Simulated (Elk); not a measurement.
## Magnetic state of LaCo2P2 from several starts

A self-consistent run ends on one state, which hangs on the start. Several orders of LaCo2P2 are started in Elk and their energies compared.

Program: Elk 11.2.3 (patched build). Level of theory: PBE; all-electron APW+lo, Dirac cores, scalar-relativistic bands. Results are calculated unless marked as measured.

The experiments to compare with:

“Co-existence of short- and long-range magnetic order in LaCo2P2” (2021, arxiv:2107.02560) quotes from earlier work for LaCo2P2, tetragonal ThCr2Si2-type (polycrystalline, earlier study): moment (ordered moment per Co, perpendicular to [001]) 0.44 ± 0.03 μB [Literature value from an earlier neutron study; in-plane direction not resolved by powder …].

## Step 1: Set-up

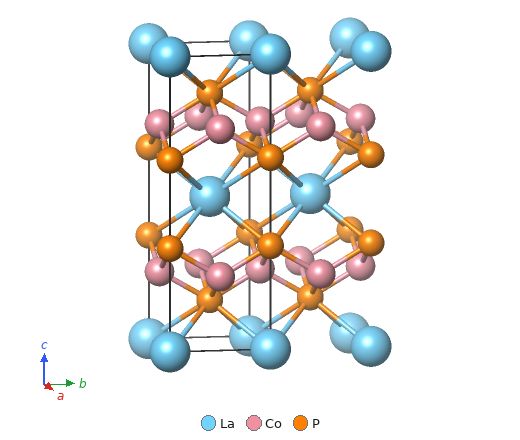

Start, viewed slightly off an axis; lanthanum blue, cobalt pink, phosphorus orange. 1×2×1 cells are drawn. This picture shows the conventional cell, with its axes. Some periodic images of atoms are drawn too.

Structure file:

```cif
data_structure
_symmetry_space_group_name_H-M 'I4/mmm'
_symmetry_Int_Tables_number 139
_cell_length_a 3.8004
_cell_length_b 3.8004
_cell_length_c 11.0141
_cell_angle_alpha 90.000
_cell_angle_beta 90.000
_cell_angle_gamma 90.000
_cell_volume 159.08
loop_
_atom_site_label
_atom_site_type_symbol
_atom_site_symmetry_multiplicity
_atom_site_Wyckoff_symbol
_atom_site_fract_x
_atom_site_fract_y
_atom_site_fract_z
_atom_site_occupancy
La1 La 2 a 0.00000 0.00000 0.00000 1
Co1 Co 4 d 0.00000 0.50000 0.25000 1
P1 P 4 e 0.00000 0.00000 0.35035 1
```

The cell comes from a database of computed structures and need not be the stable phase.

## Step 2: Run 1 (ferro ++)

The parallel start comes first: it fits the smallest cell, keeps the most symmetry and shows whether parallel moments form.

Moments are seeded by fields in the spheres (the last three columns under atoms), set against the wanted direction and reduced each loop.

elk.in

```
tasks
  0

xctype
  20

rgkmax
  7.0

nempty
  8

swidth
  0.003675

reducebf
  0.5

epsengy
  1e-05

maxscl
  100

lmaxi
  3

spinpol
  .true.

sppath
  './'

avec
  -3.59083740635 3.59083740635 10.40681631641
  3.59083740635 -3.59083740635 10.40681631641
  3.59083740635 3.59083740635 -10.40681631641

atoms
  3
  'La.in'
  1
  0.0000000000 0.0000000000 0.0000000000   0.000000 0.000000 0.000000
  'Co.in'
  2
  0.7500000000 0.2500000000 0.5000000000   0.000000 0.000000 -0.100000
  0.2500000000 0.7500000000 0.5000000000   0.000000 0.000000 -0.100000
  'P.in'
  2
  0.3503490900 0.3503490900 0.0000000000   0.000000 0.000000 0.000000
  0.6496509100 0.6496509100 0.0000000000   0.000000 0.000000 0.000000

ngridk
  14 14 14
```

The run is started by

```console
$ OMP_NUM_THREADS=4 elk
```

Numbers of over 12 decimals in the logs are rounded to 6 here.

The log of the run:

```text
Warning(init1): few empty states an atom for a second variation :    8.000000000
 they are its basis, with spin, DFT+U, afieldc (12 by default), in Hartree-Fock and RDMFT; 30 and more for pressures
Warning(gndstate): core states of species 1 leak from the muffin-tin :   0.2175377427E-03
Warning(gndstate): core states of species 2 leak from the muffin-tin :   0.1820502883E-02
Warning(gndstate): core states of species 3 leak from the muffin-tin :   0.1256459070E-02

--- INFO.OUT ---
┌─────────────────────────┐
│ Elk code version 11.2.3 │
└─────────────────────────┘

All units are atomic (Hartree, Bohr, etc.)

┌─────────────────────────────────────────────────┐
│ Ground-state run starting from atomic densities │
└─────────────────────────────────────────────────┘

Lattice vectors :
  -3.590837406       3.590837406       10.40681632
   3.590837406      -3.590837406       10.40681632
   3.590837406       3.590837406      -10.40681632

Reciprocal lattice vectors :
  0.3121401082E-16  0.8748913688      0.3018783611
  0.8748913688      0.3121401082E-16  0.3018783611
  0.8748913688      0.8748913688     -0.9749425185E-17

Unit cell volume      :    536.7466738
Brillouin zone volume :   0.4621364706

Muffin-tin inner radius fraction :   0.1000000000E-01

Nuclei treated as point charges

Species : 1 (La)
 parameters loaded from : La.in
 name : lanthanum
 nuclear charge    :   -57.00000000
 electronic charge :    57.00000000
 atomic mass :    253209.2366
 muffin-tin radius :    2.800000000
 number of radial points in muffin-tin :   1393
 inner part over the whole radius :   0.9924947902E-02
 number on inner part of muffin-tin    :    996
 approximate nuclear radius :   0.9226798129E-04
 number of mesh points to nuclear radius :    505
 atomic positions (lattice), magnetic fields (Cartesian) :
  1 :   0.00000000  0.00000000  0.00000000    0.00000000  0.00000000  0.00000000

Species : 2 (Co)
 parameters loaded from : Co.in
 name : cobalt
 nuclear charge    :   -27.00000000
 electronic charge :    27.00000000
 atomic mass :    107428.6517
 muffin-tin radius :    2.141265669
 number of radial points in muffin-tin :    993
 inner part over the whole radius :   0.9864668152E-02
 number on inner part of muffin-tin    :    698
 approximate nuclear radius :   0.7243775530E-04
 number of mesh points to nuclear radius :    336
 atomic positions (lattice), magnetic fields (Cartesian) :
  1 :  -0.25000000  0.25000000  0.50000000    0.00000000  0.00000000 -0.10000000
  2 :   0.25000000 -0.25000000  0.50000000    0.00000000  0.00000000 -0.10000000

Species : 3 (P)
 parameters loaded from : P.in
 name : phosphorus
 nuclear charge    :   -15.00000000
 electronic charge :    15.00000000
 atomic mass :    56461.71230
 muffin-tin radius :    1.962826864
 number of radial points in muffin-tin :    793
 inner part over the whole radius :   0.9949098557E-02
 number on inner part of muffin-tin    :    552
 approximate nuclear radius :   0.6081821256E-04
 number of mesh points to nuclear radius :    250
 atomic positions (lattice), magnetic fields (Cartesian) :
  1 :   0.35034909  0.35034909  0.00000000    0.00000000  0.00000000  0.00000000
  2 :  -0.35034909 -0.35034909  0.00000000    0.00000000  0.00000000  0.00000000

Total number of atoms per unit cell :    5
Total muffin-tin volume :    237.5538752
 ratio of muffin-tin to unit cell volume :   0.4425809917

Spin treatment :
 spin-polarised
 global magnetic field (Cartesian) :    0.000000000       0.000000000       0.000000000
 collinear magnetisation in z-direction

Number of Bravais lattice symmetries :   16
Number of crystal symmetries         :   16
Crystal has inversion symmetry
Real symmetric eigensolver will be used

k-point grid :     14    14    14
k-point offset :    0.000000000       0.000000000       0.000000000
k-point set is reduced with full crystal symmetry group
Total number of k-points :      244

Muffin-tin radius times maximum |G+k| :    7.000000000
 using average radius
Maximum |G+k| for APW functions       :    3.179452361
Maximum (1/2)|G+k|²                   :    5.054458658
Maximum |G| for potential and density :    12.00000000
Constant for pseudocharge density :    8
 order of it for each species :   15  15  15
 order of it for pair densities of each species (exact exchange by exxq0 0: 15) :   15   9   7
Radial integration step length :    1

G-vector grid sizes :     45    45    45
Number of G-vectors :    15803

Maximum angular momentum used for
 APW functions            :    8
 outer part of muffin-tin :    6
 inner part of muffin-tin :    3

Total nuclear charge    :   -141.0000000
Total core charge       :    90.00000000
Total valence charge    :    51.00000000
Total excess charge     :    0.000000000
Total electronic charge :    141.0000000

Effective Wigner radius, rₛ :   0.9686209989

Number of empty states         :     40
Total number of valence states :    132
Total number of core states    :     90

Third-order local-orbitals added for an l without core states : T
Total number of local-orbitals :     67

Exchange-correlation functional :     20     0     0
 Perdew-Burke-Ernzerhof, Phys. Rev. Lett. 77, 3865 (1996)
 gradient requirement :    1
 generalised gradient approximation (GGA)

Smearing type :    3
 Fermi-Dirac
Smearing width :   0.3675000000E-02
Effective electronic temperature (K) :    1160.473216

Mixing type :    3
 Broyden mixing, J. Phys. A: Math. Gen. 17, L317 (1984)

Kohn-Sham potential initialised from atomic data

┌──────────────────────────────┐
│ Self-consistent loop started │
└──────────────────────────────┘

┌─────────────────┐
│ Loop number : 1 │
└─────────────────┘

Energies :
 Fermi                       :     0.235044
 sum of occupied eigenvalues :     -7234.1798165031
 electron kinetic            :      12611.596492115
 core electron kinetic       :      12267.480790528
 Coulomb                     :     -24211.348108025
 Coulomb potential           :     -19338.959973881
 nuclear-nuclear             :     -1380.6824719182
 electron-nuclear            :     -26354.140102609
 Hartree                     :      3523.4744665016
 Madelung                    :     -14541.868121085
 xc potential                :     -506.67166502143
 xc effective B-field        :    -0.71093313512663E-01
 external B-field            :      0.000000
 exchange                    :     -363.80871465880
 correlation                 :     -6.930936
 electron entropic           :    -0.28082279102418E-02
 total energy                :     -11970.494075212
 (external B-field energy excluded from total)

Density of states at Fermi energy :    61.73374487
 (states/Hartree/unit cell)

Estimated indirect band gap :   0.9121489998E-04
[...]
total moment                :    2.549608890

┌─────────────────┐
│ Loop number : 2 │
└─────────────────┘

Energies :
 Fermi                       :     0.237263
 sum of occupied eigenvalues :     -7233.9521776968
 electron kinetic            :      12614.022335204
 core electron kinetic       :      12268.227328057
 Coulomb                     :     -24210.922776142
 Coulomb potential           :     -19339.488120481
 nuclear-nuclear             :     -1380.6824719182
 electron-nuclear            :     -26352.755073390
 Hartree                     :      3522.5147691667
 Madelung                    :     -14541.178715901
 xc potential                :     -508.35125540548
 xc effective B-field        :    -0.72118256140920E-01
 external B-field            :      0.000000
 exchange                    :     -363.75370718445
 correlation                 :     -6.930750
 electron entropic           :    -0.28658910661747E-02
 total energy                :     -11967.587764101
 (external B-field energy excluded from total)

Density of states at Fermi energy :    63.06770155
 (states/Hartree/unit cell)

Estimated indirect band gap :   0.2754730844E-03
 from k-point 69 to k-point 43
Estimated direct band gap   :   0.1244717718E-02
 at k-point 202

Charges :
 core                        :    90.00000000
 valence                     :    51.00000000
 interstitial                :    8.978415087
 muffin-tins (core leakage)
  species : 1 (La)
   atom 1                    :    54.22580287     (  0.2263298978E-03)
  species : 2 (Co)
   atom 1                    :    26.13724131     (  0.1846294408E-02)
   atom 2                    :    26.13724131     (  0.1846294408E-02)
  species : 3 (P)
   atom 1                    :    12.76064971     (  0.1297675145E-02)
   atom 2                    :    12.76064971     (  0.1297675145E-02)
 total in muffin-tins        :    132.0215849
 total calculated charge     :    140.9933867
 total charge                :    141.0000000
 error                       :   0.6613317613E-02

Moments :
 interstitial                :  -0.5143128909E-03
 muffin-tins
  species : 1 (La)
   atom 1                    :   0.2230887472E-01
  species : 2 (Co)
   atom 1                    :    1.268617208
   atom 2                    :    1.268617208
  species : 3 (P)
   atom 1                    :   0.3909520555E-02
   atom 2                    :   0.3909520555E-02
 total in muffin-tins        :    2.567362331
 total moment                :    2.566848018

RMS change in Kohn-Sham potential (target) :    3.492757222     (  0.1000000000E-05)
Absolute change in total energy (target)   :    2.906311111     (  0.1000000000E-04)

[... loops 3 to 18 left out ...]

┌──────────────────┐
│ Loop number : 19 │
└──────────────────┘

Energies :
 Fermi                       :     0.379864
 sum of occupied eigenvalues :     -7216.5641467615
 electron kinetic            :      12608.847274077
 core electron kinetic       :      12266.932577935
 Coulomb                     :     -24207.635256727
 Coulomb potential           :     -19343.467148870
 nuclear-nuclear             :     -1380.6824719182
 electron-nuclear            :     -26342.119109919
 Hartree                     :      3515.1663251109
 Madelung                    :     -14535.901682292
 xc potential                :     -481.92903712874
 xc effective B-field        :    -0.15234917581833E-01
 external B-field            :      0.000000
 exchange                    :     -363.24258315187
 correlation                 :     -6.934427
 electron entropic           :    -0.42034184340723E-02
 total energy                :     -11968.969196099
 (external B-field energy excluded from total)

Density of states at Fermi energy :    91.27786446
 (states/Hartree/unit cell)

Estimated indirect band gap :   0.1862929594E-03
 from k-point 164 to k-point 53
Estimated direct band gap   :   0.1243876517E-02
 at k-point 215

Charges :
 core                        :    90.00000000
 valence                     :    51.00000000
 interstitial                :    9.295729350
 muffin-tins (core leakage)
  species : 1 (La)
   atom 1                    :    54.59243034     (  0.2175377288E-03)
  species : 2 (Co)
   atom 1                    :    25.81959803     (  0.1820502830E-02)
   atom 2                    :    25.81959803     (  0.1820502830E-02)
  species : 3 (P)
   atom 1                    :    12.73632213     (  0.1256459331E-02)
   atom 2                    :    12.73632213     (  0.1256459331E-02)
 total in muffin-tins        :    131.7042706
 total calculated charge     :    140.9935596
 total charge                :    141.0000000
 error                       :   0.6440406244E-02

Moments :
 interstitial                :   0.1063135097E-01
 muffin-tins
  species : 1 (La)
   atom 1                    :   0.1617101999E-01
  species : 2 (Co)
   atom 1                    :   0.4931421543
   atom 2                    :   0.4931421543
  species : 3 (P)
   atom 1                    :   0.8604008736E-02
   atom 2                    :   0.8604008736E-02
 total in muffin-tins        :    1.019663346
 total moment                :    1.030294697

RMS change in Kohn-Sham potential (target) :   0.5327906971E-06 (  0.1000000000E-05)
Absolute change in total energy (target)   :   0.3980878319E-05 (  0.1000000000E-04)

Convergence targets achieved

┌──────────────────┐
│ Loop number : 20 │
└──────────────────┘

Energies :
 Fermi                       :     0.379864
 sum of occupied eigenvalues :     -7216.5641405957
 electron kinetic            :      12608.847272985
 core electron kinetic       :      12266.932581811
 Coulomb                     :     -24207.635250524
 Coulomb potential           :     -19343.467151482
 nuclear-nuclear             :     -1380.6824719182
 electron-nuclear            :     -26342.119094133
 Hartree                     :      3515.1663155269
 Madelung                    :     -14535.901674784
 xc potential                :     -481.92902668082
 xc effective B-field        :    -0.15235090184758E-01
 external B-field            :      0.000000
 exchange                    :     -363.24258276457
 correlation                 :     -6.934427
 electron entropic           :    -0.42033914429774E-02
 total energy                :     -11968.969190547
 (external B-field energy excluded from total)

Density of states at Fermi energy :    91.27740043
 (states/Hartree/unit cell)

Estimated indirect band gap :   0.1858072073E-03
 from k-point 164 to k-point 53
Estimated direct band gap   :   0.1244472280E-02
 at k-point 215

Charges :
 core                        :    90.00000000
 valence                     :    51.00000000
 interstitial                :    9.295728942
 muffin-tins (core leakage)
  species : 1 (La)
   atom 1                    :    54.59243064     (  0.2175377427E-03)
  species : 2 (Co)
   atom 1                    :    25.81959788     (  0.1820502883E-02)
   atom 2                    :    25.81959788     (  0.1820502883E-02)
  species : 3 (P)
   atom 1                    :    12.73632233     (  0.1256459070E-02)
   atom 2                    :    12.73632233     (  0.1256459070E-02)
 total in muffin-tins        :    131.7042711
 total calculated charge     :    140.9935596
 total charge                :    141.0000000
 error                       :   0.6440406243E-02

Moments :
 interstitial                :   0.1064521058E-01
 muffin-tins
  species : 1 (La)
   atom 1                    :   0.1617912854E-01
  species : 2 (Co)
   atom 1                    :   0.4931428824
   atom 2                    :   0.4931428824
  species : 3 (P)
   atom 1                    :   0.8602626747E-02
   atom 2                    :   0.8602626747E-02
 total in muffin-tins        :    1.019670147
 total moment                :    1.030315357

┌──────────────────────────────┐
│ Self-consistent loop stopped │
└──────────────────────────────┘

Warning : core states of species 1 leak from the muffin-tin :   0.2175377427E-03

Warning : core states of species 2 leak from the muffin-tin :   0.1820502883E-02

Warning : core states of species 3 leak from the muffin-tin :   0.1256459070E-02

Wrote STATE.OUT
```

Elapsed: 20 min, on 4 threads of Arm Neoverse V1, shared host; peak memory 0.62 GiB.

Spin moment in the muffin-tin sphere by atom:

```tsv
atom	spin moment in the muffin-tin sphere (μB)
La1	0.016
Co2	0.493
Co3	0.493
P4	0.009
P5	0.009
```

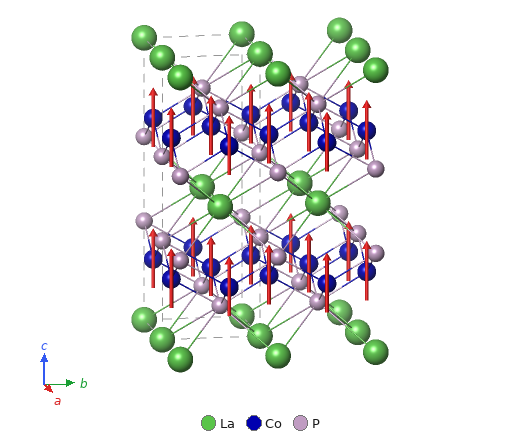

Spin moment in the muffin-tin sphere as arrows, the longest 0.493 μB. Up and down stand for the sign. Arrows give size and sign along the axis of quantisation, drawn up and down the page. 2×2×1 conventional cells are drawn. Some periodic images of atoms are drawn too.

Numbers from this step:

```
density of states at the Fermi level : 3.354 states/eV/cell
moment between the spheres           : 0.01064 μB
magnetization                        : 1.030 μB
final state                          : ferromagnetic
```

After 20 cycles the largest moment stands at 0.493 μB.

(Part 1 of 2 ends here.)

[Logs and program files are shortened in this print: banners, set-up blocks, solver, clock and traceback lines can be left out without a mark of their own.]

[Logs are printed without paths, hosts, clocks, repeated set-up lines and the standing remarks that a program may print on its own settings, such as how far it seeks lower states.]

[Hosts, paths, dates, database ids (printed as entryN), source tags and the programs' standing remarks are cut or masked in the printed files.]

[Where a cell is said to come from a database of computed structures, the database is the Materials Project.]
